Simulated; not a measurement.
## Geometry relaxation, with input and output: Al$_{15}$FeN$_{16}$ (part 1 of 4)

- system: Al$_{15}$FeN$_{16}$ (slab, 32 atoms in the cell)
- method: DFT PBEsol, scalar-relativistic, plane waves, PAW, spin-polarised

The structure derives from an entry of the Crystallography Open Database. The input holds or restrains some coordinates. Forces given for the steps count only the free coordinates. It belongs to a series of runs on one base structure; here: Fe in place of Al, atoms relaxed. Figures and captions count atoms from 1; the log counts them from 0 in places.

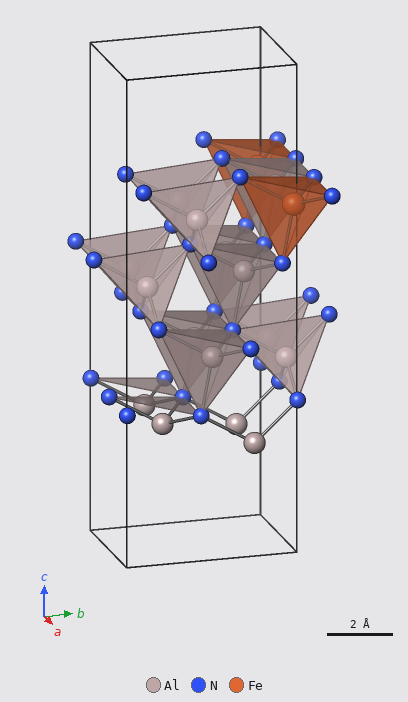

The structure as given in the input (polyhedral view of the cell of the calculation, with the vacuum cut short, seen slightly off an axis; polyhedra are completed across the faces of the cell). An atom can appear more than once, as a periodic image.

Input
```yaml
crystal:
  lattice:
    - [6.2220043, 0.0, 0.0]
    - [-1.55550108, 5.66032109, 0.0]
    - [0.0, 0.0, 26.4154428299]
  atoms:
    - { symbol: Al, position: [0.44107947, 0.76431788, 0.3407097908] }
    - { symbol: Al, position: [0.94107947, 0.76431788, 0.3407097908] }
    - { symbol: Al, position: [0.075519395, 0.30207758, 0.3556596007] }
    - { symbol: Al, position: [0.575519395, 0.30207758, 0.3556596007] }
    - { symbol: "N", position: [0.366635695, 0.46654278, 0.3752438506] }
    - { symbol: "N", position: [0.866635695, 0.46654278, 0.3752438506] }
    - { symbol: "N", position: [0.00107562, 0.00430248, 0.3901936605] }
    - { symbol: "N", position: [0.50107562, 0.00430248, 0.3901936605] }
    - { symbol: Al, position: [0.247719015, 0.99087606, 0.4304086403] }
    - { symbol: Al, position: [0.747719015, 0.99087606, 0.4304086403] }
    - { symbol: Al, position: [0.38215894, 0.52863576, 0.4453584503] }
    - { symbol: Al, position: [0.88215894, 0.52863576, 0.4453584503] }
    - { symbol: "N", position: [0.17327524, 0.69310096, 0.4649427002] }
    - { symbol: "N", position: [0.67327524, 0.69310096, 0.4649427002] }
    - { symbol: "N", position: [0.307715165, 0.23086066, 0.4798925101] }
    - { symbol: "N", position: [0.807715165, 0.23086066, 0.4798925101] }
    - { symbol: Al, position: [0.05435856, 0.21743424, 0.5201074899] }
    - { symbol: Al, position: [0.55435856, 0.21743424, 0.5201074899] }
    - { symbol: Al, position: [0.188798485, 0.75519394, 0.5350572998] }
    - { symbol: Al, position: [0.688798485, 0.75519394, 0.5350572998] }
    - { symbol: "N", position: [0.479914785, 0.91965914, 0.5546415497] }
    - { symbol: "N", position: [0.979914785, 0.91965914, 0.5546415497] }
    - { symbol: "N", position: [0.11435471, 0.45741884, 0.5695913597] }
    - { symbol: "N", position: [0.61435471, 0.45741884, 0.5695913597] }
    - { symbol: Al, position: [0.360998105, 0.44399243, 0.6098063395] }
    - { symbol: Al, position: [0.860998105, 0.44399243, 0.6098063395] }
    - { symbol: Al, position: [0.49543803, 0.98175212, 0.6247561494] }
    - { symbol: Fe, position: [0.99543803, 0.98175212, 0.6247561494], spin: 4.0 }
    - { symbol: "N", position: [0.28655433, 0.14621733, 0.6443403993] }
    - { symbol: "N", position: [0.78655433, 0.14621733, 0.6443403993] }
    - { symbol: "N", position: [0.420994255, 0.68397702, 0.6592902092] }
    - { symbol: "N", position: [0.920994255, 0.68397702, 0.6592902092] }
basis:
  ecutwfc: 420.0
  fft_grid_basis: typed
kpoints:
  mp_grid: { grid: [5, 5, 1] }
hamiltonian:
  xc: pbesol
  pseudopotentials: { kind: paw }
scf:
  occupations: { method: gaussian, width: 0.05 }
output:
  forces: true
  eigenvalues: true
  populations: true
efield:
  axis: 3
  dipole_correction: true
  ramp_width: 0.04
magnetization:
  spin_polarized: true
relax:
  adjacent_minimum: "off"
  f_tol: 0.04
  max_steps: 40
  constraints: [{ sites: [0, 1, 2, 3, 4, 5, 6, 7, 8, 9, 10, 11, 12, 13, 14, 15] }]
```

Launched with:
```bash
dft run input.yaml --threads 4 --pin off --max-ram 8847MiB --backend cpu --events-out ev --progress --plain --runs-dir out
```

Log
```
Engine: dft, aarch64-unknown-linux-gnu
Pseudopotentials: kind: paw
Pseudopotential: Al, paw, valence charge 3, recommended cutoff 420 eV (normal), Al.paw
Pseudopotential: N, paw, valence charge 5, recommended cutoff 420 eV (normal), N.paw
Pseudopotential: Fe, paw, valence charge 16, recommended cutoff 420 eV (normal), Fe.paw
Functional definition: PBEsol
  exchange = pbesol_x
  correlation = pbesol_c
Crystal: 32 atoms, lattice volume = 930.313 Å³
Basis set: ecut = 420 eV, 18189 PW (Γ), exchange–correlation on 90×80×360 points (8 copies of the dense FFT grid, shifted against one another)
Bands: 105, of which v1, the nominal top of the filled ones, is band 71 counted from 1 (70 counted from 0)
Symmetry: 1 space group operations
k-points: 13 of 25 (time reversal used)
Non-local potential: Al, projectors of the file, l = 0: 2, l = 1: 2, l = 2: 1
Non-local potential: N, projectors of the file, l = 0: 2, l = 1: 2, l = 2: 1
Non-local potential: Fe, projectors of the file, l = 0: 3, l = 1: 2, l = 2: 3, l = 3: 1
PAW form: soft (Blöchl's): semilocal exchange-correlation on the pseudo side does not see the compensation charge
PAW frozen core: Al, regenerated for the run's functional, and the local potential with it (the file was generated under x = pbe(κ = 0.804, μ = 0.2195149727645171), c = pbe(β = 0.06672455060314922))
PAW frozen core: N, regenerated for the run's functional, and the local potential with it (the file was generated under x = pbe(κ = 0.804, μ = 0.2195149727645171), c = pbe(β = 0.06672455060314922))
PAW frozen core: Fe, regenerated for the run's functional, and the local potential with it (the file was generated under x = pbe(κ = 0.804, μ = 0.2195149727645171), c = pbe(β = 0.06672455060314922))
PAW one-centre angular grid: Al, 110 points (default); XC on 64 Gauss nodes
PAW one-centre angular grid: N, 110 points (default); XC on 64 Gauss nodes
PAW one-centre angular grid: Fe, 590 points (default); XC on 64 Gauss nodes
Initial density: superposition of atomic densities (neutral atoms: chi_scale 0, normalization atom)
Starting moments: Σ|m| = 4 μB on 1 of 32 sites
Initial wavefunctions: pseudopotential atomic-orbital guess
Functional: x = pbesol(κ = 0.804, μ = 0.12345679012345678), c = pbesol(β = 0.046)
SCF iter   1: F=—  HF=-18438.587643 eV  |F-HF|=—  |Δ(HF+E_count)|=         —  Δρ=5.43e-2 (↑5.43e-2 ↓5.40e-2)  dr2=3.36e2  dr2_m=1.37e-1  M=4.355 μB ∫|m|=4.412 μB  β_m=1.00  ethr=3.10e-3  p=-0.000 e·Å  D=-1.05e-7 V/Å  ΔV_dip=0.00 eV  dr2_dipole=1.18e2  V_vac-E_F(+/−)=8.23/8.23 eV  ⟨swp⟩=8.7  Hψ=13735  notcnv=0  defer=427
Mixer restart at iter 1: flushing history
efield: sawtooth ramp at fractional position 0.9800 (placed from the atoms, in the widest stretch of the axis that holds none; the zero of the levels goes with the place), width 0.0400; the density the first Hamiltonian is built on has a dipole p = -0.000 e·Å; the dipole correction subtracts the counter field D = -1.05e-7 V/Å, which shifts the + side's vacuum level by +0.00 eV against the − side's; the planar-averaged density in the ramp window peaks in size at 2.5e-6 e/Å³
preconditioner: auto → LDOS  [metal: Δε(μ)=0.004 eV  Ē_g=13.182 eV  σ=0.050 eV  W_gap=0.05  n_scr=116 (ndim 8)  ℏωp=14.0 eV  f_vac=0.546  D(μ)=8.96/eV (n_scr^D=40)]
spin=Collinear: LDOS preconditioning applied to the charge; magnetization (m = ρ↑ − ρ↓) channel mixes plain (no charge-response kernel on spin).
SCF iter   2: F=—  HF=-18406.781684 eV  |F-HF|=—  |Δ(HF+E_count)|=    3.18e1  Δρ=2.91e-2 (↑2.91e-2 ↓2.83e-2)  dr2=1.03e2  dr2_m=2.19e-2  M=4.298 μB ∫|m|=4.422 μB  β_m=0.39  ethr=3.10e-3  p=-0.280 e·Å  D=-5.44e-2 V/Å  ΔV_dip=1.44 eV  dr2_dipole=3.79e1  V_vac-E_F(+/−)=8.24/6.80 eV  ⟨swp⟩=4.0  Hψ=6538  notcnv=0  defer=722
density mixer auto → msr1: a metal under ldos (density of states about μ 0.60 of a free-electron gas's, 116 screened modes)
SCF iter   3: F=—  HF=-18400.205494 eV  |F-HF|=—  |Δ(HF+E_count)|=    6.58e0  Δρ=2.87e-2 (↑2.87e-2 ↓2.66e-2)  dr2=6.00e1  dr2_m=2.85e-1  M=3.786 μB ∫|m|=4.159 μB  β_m=0.51  ethr=3.10e-3  p=-0.548 e·Å  D=-1.07e-1 V/Å  ΔV_dip=2.82 eV  dr2_dipole=4.14e0  V_vac-E_F(+/−)=8.07/5.25 eV  ⟨swp⟩=3.3  Hψ=5159  notcnv=0  defer=724
SCF iter   4: F=—  HF=-18397.867496 eV  |F-HF|=—  |Δ(HF+E_count)|=    2.34e0  Δρ=2.33e-2 (↑2.33e-2 ↓1.86e-2)  dr2=4.73e1  dr2_m=1.15e0  M=2.233 μB ∫|m|=3.774 μB  β_m=0.45  ethr=3.10e-3  p=-0.360 e·Å  D=-6.99e-2 V/Å  ΔV_dip=1.85 eV  dr2_dipole=2.05e1  V_vac-E_F(+/−)=7.49/5.65 eV  ⟨swp⟩=2.9  Hψ=4686  notcnv=0  defer=732
SCF iter   5: F=—  HF=-18397.478710 eV  |F-HF|=—  |Δ(HF+E_count)|=   3.89e-1  Δρ=1.66e-2 (↑1.66e-2 ↓1.42e-2)  dr2=2.00e1  dr2_m=6.87e-1  M=1.860 μB ∫|m|=3.583 μB  β_m=0.51  ethr=3.10e-3  p=-0.465 e·Å  D=-9.05e-2 V/Å  ΔV_dip=2.39 eV  dr2_dipole=6.32e0  V_vac-E_F(+/−)=7.33/4.94 eV  ⟨swp⟩=2.9  Hψ=3617  notcnv=0  defer=725
SCF iter   6: F=—  HF=-18396.541221 eV  |F-HF|=—  |Δ(HF+E_count)|=   9.37e-1  Δρ=9.24e-3 (↑9.24e-3 ↓7.62e-3)  dr2=1.52e0  dr2_m=3.30e-1  M=1.913 μB ∫|m|=3.396 μB  β_m=0.75  ethr=3.10e-3  p=-0.590 e·Å  D=-1.15e-1 V/Å  ΔV_dip=3.03 eV  dr2_dipole=1.35e-1  V_vac-E_F(+/−)=7.54/4.51 eV  ⟨swp⟩=2.0  Hψ=4140  notcnv=0  defer=725
SCF iter   7: F=—  HF=-18398.055043 eV  |F-HF|=—  |Δ(HF+E_count)|=         —  Δρ=2.14e-2 (↑2.14e-2 ↓2.14e-2)  dr2=5.81e1  dr2_m=9.52e-2  M=2.839 μB ∫|m|=3.348 μB  β_m=0.75  ethr=1.08e-3  p=-0.680 e·Å  D=-1.32e-1 V/Å  ΔV_dip=3.49 eV  dr2_dipole=1.70e1  V_vac-E_F(+/−)=7.54/4.05 eV  ⟨swp⟩=3.3  Hψ=4845  notcnv=0  defer=710
SCF iter   8: F=—  HF=-18397.289228 eV  |F-HF|=—  |Δ(HF+E_count)|=   7.66e-1  Δρ=1.16e-2 (↑1.16e-2 ↓1.16e-2)  dr2=1.03e1  dr2_m=3.39e-1  M=1.640 μB ∫|m|=2.765 μB  β_m=0.57  ethr=1.08e-3  p=-0.499 e·Å  D=-9.71e-2 V/Å  ΔV_dip=2.56 eV  dr2_dipole=2.81e0  V_vac-E_F(+/−)=7.62/5.05 eV  ⟨swp⟩=3.0  Hψ=4765  notcnv=0  defer=706
SCF iter   9: F=—  HF=-18396.673047 eV  |F-HF|=—  |Δ(HF+E_count)|=   6.16e-1  Δρ=5.85e-3 (↑5.85e-3 ↓3.82e-3)  dr2=1.32e0  dr2_m=9.20e-2  M=1.948 μB ∫|m|=2.774 μB  β_m=0.59  ethr=1.08e-3  p=-0.557 e·Å  D=-1.08e-1 V/Å  ΔV_dip=2.86 eV  dr2_dipole=3.19e-1  V_vac-E_F(+/−)=7.67/4.81 eV  ⟨swp⟩=2.0  Hψ=3544  notcnv=0  defer=707
SCF iter  10: F=—  HF=-18397.063217 eV  |F-HF|=—  |Δ(HF+E_count)|=   3.90e-1  Δρ=1.70e-2 (↑1.51e-2 ↓1.70e-2)  dr2=2.70e1  dr2_m=1.61e-1  M=2.694 μB ∫|m|=3.322 μB  β_m=0.46  ethr=9.38e-4  p=-0.646 e·Å  D=-1.26e-1 V/Å  ΔV_dip=3.32 eV  dr2_dipole=9.00e0  V_vac-E_F(+/−)=7.63/4.31 eV  ⟨swp⟩=2.0  Hψ=4335  notcnv=0  defer=711  recentre
SCF iter  11: F=—  HF=-18396.610940 eV  |F-HF|=—  |Δ(HF+E_count)|=   4.52e-1  Δρ=3.42e-3 (↑2.23e-3 ↓3.42e-3)  dr2=7.79e-2  dr2_m=4.80e-2  M=2.284 μB ∫|m|=2.986 μB  β_m=0.51  ethr=9.38e-4  p=-0.580 e·Å  D=-1.13e-1 V/Å  ΔV_dip=2.98 eV  dr2_dipole=1.02e-2  V_vac-E_F(+/−)=7.62/4.64 eV  ⟨swp⟩=2.1  Hψ=4583  notcnv=0  defer=706
SCF iter  12: F=—  HF=-18397.003467 eV  |F-HF|=—  |Δ(HF+E_count)|=         —  Δρ=8.35e-3 (↑7.35e-3 ↓8.35e-3)  dr2=4.37e-1  dr2_m=4.85e-1  M=3.224 μB ∫|m|=3.936 μB  β_m=1.00  ethr=5.53e-5  p=-0.573 e·Å  D=-1.11e-1 V/Å  ΔV_dip=2.94 eV  dr2_dipole=1.58e-1  V_vac-E_F(+/−)=7.55/4.60 eV  ⟨swp⟩=2.2  Hψ=4638  notcnv=0  defer=708  κ⁻¹=1.1e-4(r=7)
SCF iter  13: F=—  HF=-18396.821142 eV  |F-HF|=—  |Δ(HF+E_count)|=   1.82e-1  Δρ=5.70e-3 (↑2.28e-3 ↓5.70e-3)  dr2=9.83e-1  dr2_m=7.90e-2  M=3.505 μB ∫|m|=4.199 μB  β_m=0.51  ethr=3.55e-5  p=-0.565 e·Å  D=-1.10e-1 V/Å  ΔV_dip=2.90 eV  dr2_dipole=3.13e-1  V_vac-E_F(+/−)=7.46/4.56 eV  ⟨swp⟩=3.4  Hψ=5528  notcnv=0  defer=709
SCF iter  14: F=—  HF=-18396.805594 eV  |F-HF|=—  |Δ(HF+E_count)|=   1.55e-2  Δρ=4.39e-3 (↑1.97e-3 ↓4.39e-3)  dr2=8.32e-1  dr2_m=3.14e-2  M=3.578 μB ∫|m|=4.199 μB  β_m=0.57  ethr=3.55e-5  p=-0.547 e·Å  D=-1.06e-1 V/Å  ΔV_dip=2.81 eV  dr2_dipole=2.70e-1  V_vac-E_F(+/−)=7.40/4.59 eV  ⟨swp⟩=2.5  Hψ=4732  notcnv=0  defer=709
SCF iter  15: F=—  HF=-18396.806104 eV  |F-HF|=—  |Δ(HF+E_count)|=   5.11e-4  Δρ=2.00e-3 (↑2.00e-3 ↓1.56e-3)  dr2=2.27e-1  dr2_m=8.07e-3  M=3.506 μB ∫|m|=4.110 μB  β_m=0.49  ethr=3.55e-5  p=-0.522 e·Å  D=-1.02e-1 V/Å  ΔV_dip=2.68 eV  dr2_dipole=4.84e-2  V_vac-E_F(+/−)=7.30/4.61 eV  ⟨swp⟩=2.0  Hψ=4317  notcnv=0  defer=709
SCF iter  16: F=—  HF=-18396.812871 eV  |F-HF|=—  |Δ(HF+E_count)|=   6.77e-3  Δρ=1.33e-3 (↑1.33e-3 ↓7.24e-4)  dr2=1.09e-1  dr2_m=2.06e-3  M=3.437 μB ∫|m|=4.063 μB  β_m=0.75  ethr=3.55e-5  p=-0.521 e·Å  D=-1.01e-1 V/Å  ΔV_dip=2.68 eV  dr2_dipole=2.47e-2  V_vac-E_F(+/−)=7.29/4.62 eV  ⟨swp⟩=1.7  Hψ=3679  notcnv=0  defer=709
SCF iter  17: F=—  HF=-18396.819616 eV  |F-HF|=—  |Δ(HF+E_count)|=   6.74e-3  Δρ=8.80e-4 (↑8.80e-4 ↓3.97e-4)  dr2=4.10e-2  dr2_m=1.22e-3  M=3.376 μB ∫|m|=4.015 μB  β_m=0.80  ethr=3.55e-5  p=-0.522 e·Å  D=-1.02e-1 V/Å  ΔV_dip=2.68 eV  dr2_dipole=8.78e-3  V_vac-E_F(+/−)=7.31/4.62 eV  ⟨swp⟩=2.0  Hψ=3484  notcnv=0  defer=709
SCF iter  18: F=—  HF=-18396.821472 eV  |F-HF|=—  |Δ(HF+E_count)|=   1.86e-3  Δρ=7.14e-4 (↑7.14e-4 ↓2.31e-4)  dr2=2.00e-2  dr2_m=1.03e-3  M=3.330 μB ∫|m|=3.986 μB  β_m=0.79  ethr=2.91e-5  p=-0.522 e·Å  D=-1.02e-1 V/Å  ΔV_dip=2.68 eV  dr2_dipole=4.67e-3  V_vac-E_F(+/−)=7.31/4.63 eV  ⟨swp⟩=1.2  Hψ=2816  notcnv=0  defer=709
SCF iter  19: F=—  HF=-18396.822485 eV  |F-HF|=—  |Δ(HF+E_count)|=   1.01e-3  Δρ=4.57e-4 (↑4.57e-4 ↓2.48e-4)  dr2=1.43e-2  dr2_m=2.88e-4  M=3.291 μB ∫|m|=3.967 μB  β_m=0.56  ethr=1.42e-5  p=-0.525 e·Å  D=-1.02e-1 V/Å  ΔV_dip=2.70 eV  dr2_dipole=4.01e-3  V_vac-E_F(+/−)=7.32/4.62 eV  ⟨swp⟩=1.8  Hψ=3404  notcnv=0  defer=709
SCF iter  20: F=—  HF=-18396.823631 eV  |F-HF|=—  |Δ(HF+E_count)|=   1.15e-3  Δρ=2.28e-4 (↑2.28e-4 ↓2.15e-4)  dr2=1.30e-3  dr2_m=3.03e-4  M=3.216 μB ∫|m|=3.929 μB  β_m=0.64  ethr=1.02e-5  p=-0.527 e·Å  D=-1.03e-1 V/Å  ΔV_dip=2.71 eV  dr2_dipole=4.24e-4  V_vac-E_F(+/−)=7.34/4.63 eV  ⟨swp⟩=2.0  Hψ=4061  notcnv=0  defer=709
SCF iter  21: F=—  HF=-18396.823820 eV  |F-HF|=—  |Δ(HF+E_count)|=   1.89e-4  Δρ=1.31e-4 (↑1.31e-4 ↓1.26e-4)  dr2=3.52e-4  dr2_m=7.76e-5  M=3.185 μB ∫|m|=3.925 μB  β_m=0.65  ethr=9.24e-7  p=-0.530 e·Å  D=-1.03e-1 V/Å  ΔV_dip=2.72 eV  dr2_dipole=1.04e-5  V_vac-E_F(+/−)=7.35/4.63 eV  ⟨swp⟩=3.0  Hψ=5130  notcnv=0  defer=709
SCF iter  22: F=—  HF=-18396.823817 eV  |F-HF|=—  |Δ(HF+E_count)|=   2.47e-6  Δρ=4.41e-5 (↑4.41e-5 ↓4.18e-5)  dr2=6.07e-5  dr2_m=4.77e-6  M=3.191 μB ∫|m|=3.927 μB  β_m=0.64  ethr=2.50e-7  p=-0.529 e·Å  D=-1.03e-1 V/Å  ΔV_dip=2.72 eV  dr2_dipole=1.61e-6  V_vac-E_F(+/−)=7.35/4.63 eV  ⟨swp⟩=2.0  Hψ=4363  notcnv=0  defer=709
SCF iter  23: F=—  HF=-18396.823821 eV  |F-HF|=—  |Δ(HF+E_count)|=   3.93e-6  Δρ=2.58e-5 (↑2.55e-5 ↓2.58e-5)  dr2=1.95e-5  dr2_m=2.54e-6  M=3.196 μB ∫|m|=3.928 μB  β_m=0.59  ethr=4.30e-8  p=-0.528 e·Å  D=-1.03e-1 V/Å  ΔV_dip=2.72 eV  dr2_dipole=1.79e-6  V_vac-E_F(+/−)=7.35/4.63 eV  ⟨swp⟩=2.4  Hψ=4519  notcnv=0  defer=709
SCF iter  24: F=-18396.823795 eV  HF=-18396.823823 eV  |F-HF|=2.82e-5  |Δ(HF+E_count)|=   1.75e-6  Δρ=2.91e-5 (↑7.89e-6 ↓2.91e-5)  dr2=2.81e-5  dr2_m=1.60e-6  M=3.194 μB ∫|m|=3.926 μB  ethr=1.39e-8  p=-0.529 e·Å  D=-1.03e-1 V/Å  ΔV_dip=2.72 eV  dr2_dipole=7.82e-6  V_vac-E_F(+/−)=7.35/4.63 eV  ⟨swp⟩=29.8  Hψ=25907  notcnv=0
SCF 1 converged in 24 iterations: F = -18396.823795 eV  dr2 = 2.81e-5
  greatest PAW one-centre occupation: 1.001 electrons in one spin orbital (limit 2), on the Fe atom at site 27 (counted from 0), in its partial waves of l = 0
relax step   1: F+E_penalty+E_count = -18396.82379478 eV  Δ(F+E_penalty+E_count) = +0.000e0 eV  max|allowed force component| = 4.463e0 eV/Å  Δτ_max = 0.0000 Å  (24 SCF iters, dr2 threshold 4.00e-5 eV, accepted)
Initial density: handed on by an earlier stage of this run
Starting moments: Σ|m| = 4 μB on 1 of 32 sites; this step starts from the density that it was given
Initial wavefunctions: those handed on with the density
iter 1 solved again at ethr=4.16e-4 eV; its pass at ethr=3.10e-3 eV (dr2=5.86e-1 eV) is discarded
```

Timing: the PBEsol relaxation behind this (32 atoms in its input) took 38 min on 4 threads of Arm Neoverse N1, with a peak memory of 3.4 GiB. The host was shared, and the program was a development build.
